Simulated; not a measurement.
# Simulated emission lines of HfS₂

HfS₂, trigonal, space group P3̄m1 (No. 164), a = 3.640 Å and c = 6.056 Å. Computed with PBE (a plane-wave cutoff of 420 eV and 12 × 12 × 6 k-points); the density of states was taken on 12 × 12 × 8 k-points. Each emission line was made from the density of states around the emitting atom, broadened by 0.5 eV (Gaussian, full width), by the core hole's lifetime and by 0.05 eV more for each eV of depth, for the lifetime of the hole that is left in the band, without transition matrix elements; energies count from the valence-band top, not from the core level.

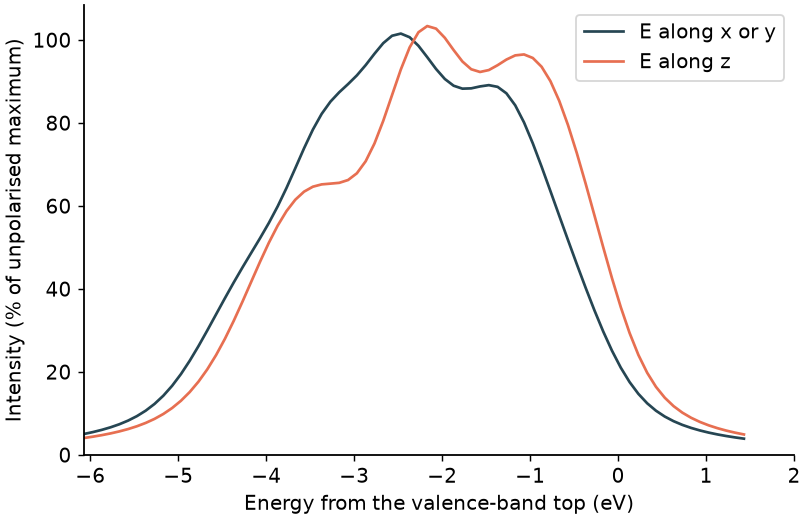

Peaks of over 60 % of a curve's maximum lie at −2.5 and −1.5 eV with E along x or y; −2.2 and −1.1 eV with E along z. The S K-beta line shows p states of S, and light polarised along an axis picks the p orbitals that point along it. The difference between the curves is the anisotropy of these orbitals in the crystal.

Spin–orbit coupling is left out; with Hf it would split and shift some states.

The run (SCF, fields at the nuclei and DOS, PBE, HfS2, 3 atoms, k-mesh 12×12×6, cutoff 420 eV, dense mesh 12×12×8) took 5.8 s on 4 threads of Intel Xeon Platinum 8488C (Sapphire Rapids), shared host.
